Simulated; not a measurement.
# Counting the atoms in a cell of TaN

TaN, tetragonal, space group P4/nmm (No. 129), with a = 3.051 Å and c = 4.505 Å. Cell and atoms were relaxed with PBEsol.

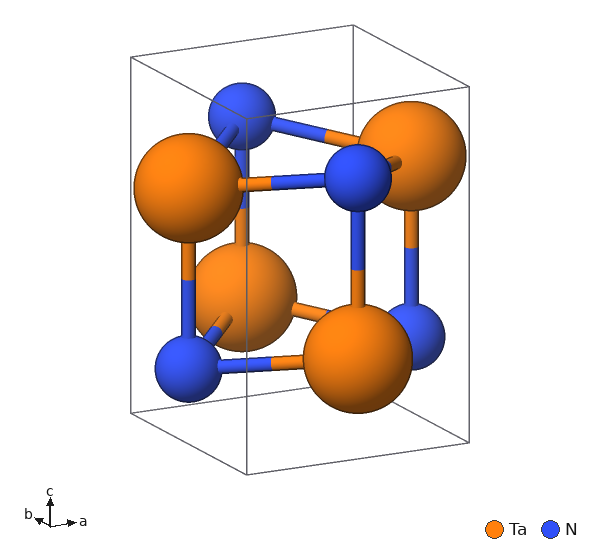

The picture shows more atoms than one cell owns: a corner is shared by eight cells, an edge by four and a face by two. That gives:

| element | place | drawn | share of each | atoms |
| --- | --- | --- | --- | --- |
| Ta | on a face | 4 | 1/2 | 2 |
| N | on a face | 4 | 1/2 | 2 |

So the cell holds 2 Ta and 2 N, which is two formula units of TaN.

Its volume is 41.94 Å³ and the atoms in it weigh 389.91 u, so the density is 389.91 × 1.6605 / 41.94 = 15.44 g/cm³.

The run (cell relaxation, PBEsol, TaN, 4 atoms, k-mesh 14×14×10, cutoff 420 eV) took 32 s on 4 threads of Arm Neoverse V1, shared host.
